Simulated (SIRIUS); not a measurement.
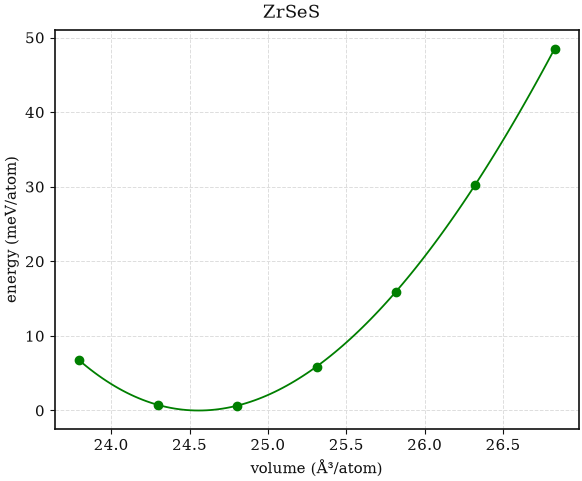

Energy against volume for ZrSeS, space group P3m1 (No. 156).

A third-order Birch–Murnaghan fit gives V0 = 24.56 Å³/atom, B0 = 86.4 GPa and B′ = 4.2. The energy is 6.81 meV/atom at volume 23.79 Å³/atom and 48.51 meV/atom at 26.83 Å³/atom; the lowest computed point is at volume 24.80 Å³/atom (0.65 meV/atom).

Computed with SIRIUS 7.12.0: all-electron LAPW DFT, no spin polarisation; energies at scaled volumes of the given cell, shape and fractions fixed, counted from the fit's minimum, third-order Birch-Murnaghan fit. Level: PBEsol.

k mesh 8×8×5; occupations Fermi–Dirac; smearing width 0.05 eV; potentials all electron FP LAPW; program settings basis apw+lo standard, gk cutoff 3.64 1/bohr, pw cutoff 20 1/bohr.

The given structure:
```
Zr Se S
1.0
     3.75002    0.00000    0.00000
    -1.87501    3.24762    0.00000
     0.00000    0.00000    6.23482
Zr Se S
1 1 1
Direct
  0.00000 0.00000 0.01251
  0.66667 0.33333 0.75338
  0.33333 0.66667 0.23411
```

Note: shape and atomic fractions are frozen while scaling, which makes layered, chain and framework solids too stiff.

The PBEsol equation of state behind this (3 atoms in its input) took 23 min on one thread of Arm Neoverse V1. The host was shared with other jobs.
